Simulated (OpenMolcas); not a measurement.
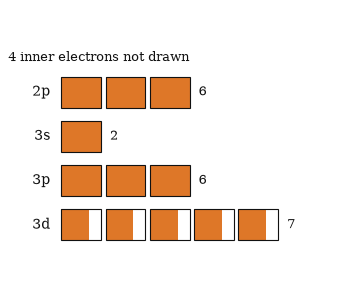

Fig. 1: The outer shells of the leading configuration of the lowest level: a box for each of the 2l + 1 orbitals, shaded by the share of the shell that is filled, with the electron count at the right.

## Ni³⁺: multiconfigurational calculation (part 1 of 2)

- system: Ni³⁺, among 2 point charges of −3 e at 1.84 Å, linear (D∞h), whose field is part of the energies.
- method: state-averaged CASSCF, active space 7 electrons in the shell 3d, basis ANO-RCC-VDZP, DKH2 scalar Hamiltonian, spin-orbit coupling by RASSI with atomic mean-field integrals (OpenMolcas)

## The input
```
&GATEWAY
Coord
1

Ni 0.0 0.0 0.0
Basis=ANO-RCC-VDZP
Group=XYZ
NoMove
AngMom=0.0 0.0 0.0
AMFI
XField
1 Angstrom 0
0.000000 0.000000 1.840000 -3.000000
&SEWARD
&RASSCF
FileOrb=start.orb
Symmetry=1
Spin=4
nActEl=7 0 0
Inactive=3 6
Ras2=5 0
CIRoot=10 10 1
SDav=10
CIMx=300
Iter=120 100
PrWF=0.3
OrbListing=Nothing
MaxOrb=0
>>> COPY $Project.JobIph JOB001
&RASSCF
FileOrb=start.orb
Symmetry=1
Spin=2
nActEl=7 0 0
Inactive=3 6
Ras2=5 0
CIRoot=40 40 1
SDav=40
CIMx=300
Iter=120 100
PrWF=0.3
OrbListing=Nothing
MaxOrb=0
>>> COPY $Project.JobIph JOB002
&RASSI
NrOfJobIphs=2 10 40
1 2 3 4 5 6 7 8 9 10
1 2 3 4 5 6 7 8 9 10 11 12 13 14 15 16 17 18 19 20 21 22 23 24 25 26 27
28 29 30 31 32 33 34 35 36 37 38 39 40
IphNames
JOB001
JOB002
EJob
SpinOrbit
DIPRint=1.0
SOCoupling=1000.0
Subsets=2
Property=9
'ANGMOM' 1 'ANGMOM' 2 'ANGMOM' 3 'MLTPL  1' 1 'MLTPL  1' 2 'MLTPL  1' 3
'AMFI' 1 'AMFI' 2 'AMFI' 3
SOProperty=3
'ANGMOM' 1 'ANGMOM' 2 'ANGMOM' 3
```

The file start.orb holds starting orbitals from an earlier step. A driver script formed the levels outside the program, from RASSI's spin-orbit matrix and the active-space energies, averaged over the components of each term or state.

Hardware: 1 thread of Arm Neoverse V1, 24 GiB of memory available, shared host.

Command:
```bash
OMP_NUM_THREADS=1 MOLCAS_MEM=1689 MOLCAS_PROJECT=a pymolcas a.inp > a.log  # once for each step of the input, in one work folder
```

## Log (extracts)
```
--- SEWARD ---
Basis set label: NI.ANO-RCC...5S4P2D1F.

      Electronic valence basis set:
      ------------------
      Associated Effective Charge  28.000000 au
      Associated Actual Charge     28.000000 au
      Nuclear Model: Point charge

      Shell  nPrim  nBasis  Cartesian Spherical Contaminant
         s      21       5        X
         p      15       4        X
         d      10       2                 X
         f       6       1                 X
                  Relativistic Douglas-Kroll-Hess integrals:
                    - DKH order of Hamiltonian: 2
                    - DKH order of Properties : 0
                  Atomic mean-field integrals
--- RASSCF ---
Wave function specifications:
      -----------------------------

      Number of closed shell electrons          18
      Number of electrons in active shells       7
      Max number of holes in RAS1 space          0
      Max nr of electrons in RAS3 space          0
      Number of inactive orbitals                9
      Number of active orbitals                  5
      Number of secondary orbitals              20
      Spin quantum number                      1.5
      State symmetry                             1
Orbital specifications:
      -----------------------

      Symmetry species                           1   2
                                                ag  au
      Frozen orbitals                            0   0
      Inactive orbitals                          3   6
      Active orbitals                            5   0
      RAS1 orbitals                              0   0
      RAS2 orbitals                              5   0
      RAS3 orbitals                              0   0
      Secondary orbitals                         7  13
      Deleted orbitals                           0   0
      Number of basis functions                 15  19
      Number of CSFs                            10
      Number of root(s) required                10
      Iter CI   SX   CI       RASSCF       Energy    max ROT     max BLB   max BLB  Level Ln srch  Step   QN
          iter iter root      energy       change     param      element    value   shift minimum  type update
 Nr of preliminary CI iterations:   1
      Total energies have been shifted. Add                -1000.00 au
        1   1    7    0  -521.70877349    0.00E+00  -1.77E-01*   6  13 1  7.59E-01*  0.00   0.00    SX    NO
        2   1    8    0  -522.03723550   -3.28E-01*  9.43E-02    5  11 2  4.30E-01*  0.00   0.00    SX    NO
        3   1    7    0  -522.07747585   -4.02E-02* -6.91E-02    6  12 2 -2.51E-01*  0.00   0.00    SX    NO
        4   1    7    0  -522.10003219   -2.26E-02* -5.36E-02    5  11 2  1.98E-01*  0.00   0.00    SX    NO
        5   1    7    0  -522.10846728   -8.44E-03* -2.17E-02    6  12 2 -1.57E-01*  0.00   0.55    LS   YES
        6   1    6    0  -522.12752477   -1.91E-02* -4.44E-03    5  12 1  1.39E-02*  0.00   1.11    QN   YES
        7   1    6    0  -522.12774035   -2.16E-04* -3.90E-04    4  10 2  1.29E-03*  0.00   0.96    QN   YES
        8   1    5    0  -522.12774112   -7.66E-07* -4.73E-05    5  11 2  1.33E-04*  0.00   1.01    QN   YES
        9   1    4    0  -522.12774113   -1.06E-08* -6.38E-06    6  13 1  1.08E-05   0.00   0.99    QN   YES
       10   1    3    0  -522.12774113   -1.58E-10  -3.54E-07    6  13 1  5.51E-07   0.00   1.01    QN   YES
      Convergence after 10 iterations
       11   1    3    0  -522.12774113   -6.82E-13  -3.54E-07    6  13 1  9.57E-08   0.00   1.01    QN   YES
      Natural orbitals and occupation numbers for root  1
      sym 1:   1.824476   1.175524   1.000000   1.175524   1.824476
      Natural orbitals and occupation numbers for root  2
      sym 1:   1.500000   1.500000   1.000000   1.500000   1.500000
      Natural orbitals and occupation numbers for root  3
      sym 1:   1.500000   1.500000   1.000000   1.500000   1.500000
::    RASSCF root number  1 Total energy:  -1522.18067944
::    RASSCF root number  2 Total energy:  -1522.17791114
::    RASSCF root number  3 Total energy:  -1522.17791114
::    RASSCF root number  4 Total energy:  -1522.15791504
::    RASSCF root number  5 Total energy:  -1522.15791504
::    RASSCF root number  6 Total energy:  -1522.15433363
::    RASSCF root number  7 Total energy:  -1522.15433363
::    RASSCF root number  8 Total energy:  -1522.08048076
::    RASSCF root number  9 Total energy:  -1522.01796572
::    RASSCF root number 10 Total energy:  -1522.01796572
--- RASSCF ---
Wave function specifications:
      -----------------------------

      Number of closed shell electrons          18
      Number of electrons in active shells       7
      Max number of holes in RAS1 space          0
      Max nr of electrons in RAS3 space          0
      Number of inactive orbitals                9
      Number of active orbitals                  5
      Number of secondary orbitals              20
      Spin quantum number                      0.5
      State symmetry                             1
Orbital specifications:
      -----------------------

      Symmetry species                           1   2
                                                ag  au
      Frozen orbitals                            0   0
      Inactive orbitals                          3   6
      Active orbitals                            5   0
      RAS1 orbitals                              0   0
      RAS2 orbitals                              5   0
      RAS3 orbitals                              0   0
      Secondary orbitals                         7  13
      Deleted orbitals                           0   0
      Number of basis functions                 15  19
      Number of CSFs                            40
      Number of root(s) required                40
      Iter CI   SX   CI       RASSCF       Energy    max ROT     max BLB   max BLB  Level Ln srch  Step   QN
          iter iter root      energy       change     param      element    value   shift minimum  type update
 Nr of preliminary CI iterations:   1
      Total energies have been shifted. Add                -1000.00 au
        1   1    6    0  -521.98928104    0.00E+00   6.16E-03    7  14 1 -1.82E-02*  0.00   0.00    SX    NO
        2   1    6    0  -521.98951461   -2.34E-04*  3.67E-03    6  12 2 -1.79E-02*  0.00   0.00    SX    NO
        3   1    6    0  -521.98957086   -5.63E-05*  3.30E-03    6  12 2  1.24E-02*  0.00   0.00    SX    NO
        4   1    6    0  -521.98960697   -3.61E-05*  2.77E-03    6  12 2 -1.10E-02*  0.00   0.00    SX    NO
        5   1    6    0  -521.98963336   -2.64E-05*  1.26E-03    6  12 2  9.18E-03*  0.00   0.54    LS   YES
        6   1    5    0  -521.98969834   -6.50E-05*  1.68E-05    6  13 1 -5.27E-05   0.00   1.01    QN   YES
        7   1    4    0  -521.98969834   -4.35E-09   4.64E-06    6  12 2 -6.23E-06   0.00   1.08    QN   YES
      Convergence after  7 iterations
        8   1    4    0  -521.98969834   -9.48E-11   4.64E-06    6  12 2 -1.52E-06   0.00   1.08    QN   YES
      Natural orbitals and occupation numbers for root  1
      sym 1:   1.800804   0.449736   1.753224   1.793042   1.203195
      Natural orbitals and occupation numbers for root  2
      sym 1:   1.793042   1.800804   0.449736   1.203195   1.753224
      Natural orbitals and occupation numbers for root  3
      sym 1:   1.048741   1.918432   1.918432   1.048741   1.065655
::    RASSCF root number  1 Total energy:  -1522.08768571
::    RASSCF root number  2 Total energy:  -1522.08768571
::    RASSCF root number  3 Total energy:  -1522.08572289
::    RASSCF root number  4 Total energy:  -1522.08308736
::    RASSCF root number  5 Total energy:  -1522.08308736
::    RASSCF root number  6 Total energy:  -1522.07851467
::    RASSCF root number  7 Total energy:  -1522.07482591
::    RASSCF root number  8 Total energy:  -1522.07482591
::    RASSCF root number  9 Total energy:  -1522.07016820
::    RASSCF root number 10 Total energy:  -1522.07016820
::    RASSCF root number 11 Total energy:  -1522.07005780
::    RASSCF root number 12 Total energy:  -1522.07005780
::    RASSCF root number 13 Total energy:  -1522.05887755
::    RASSCF root number 14 Total energy:  -1522.05887755
::    RASSCF root number 15 Total energy:  -1522.04973443
::    RASSCF root number 16 Total energy:  -1522.04973443
::    RASSCF root number 17 Total energy:  -1522.03442940
::    RASSCF root number 18 Total energy:  -1522.03442940
::    RASSCF root number 19 Total energy:  -1522.03367425
::    RASSCF root number 20 Total energy:  -1522.03367425
::    RASSCF root number 21 Total energy:  -1522.01760833
::    RASSCF root number 22 Total energy:  -1522.00609208
::    RASSCF root number 23 Total energy:  -1522.00609208
::    RASSCF root number 24 Total energy:  -1521.99957080
::    RASSCF root number 25 Total energy:  -1521.99924141
::    RASSCF root number 26 Total energy:  -1521.99924141
::    RASSCF root number 27 Total energy:  -1521.96739121
::    RASSCF root number 28 Total energy:  -1521.96739121
::    RASSCF root number 29 Total energy:  -1521.92855841
::    RASSCF root number 30 Total energy:  -1521.92511429
```

(Continued in part 2.) Outcome of the run: converged.

Timing: the OpenMolcas run behind this took 11 s of wall time on one thread of Arm Neoverse V1. The machine was shared with other jobs.
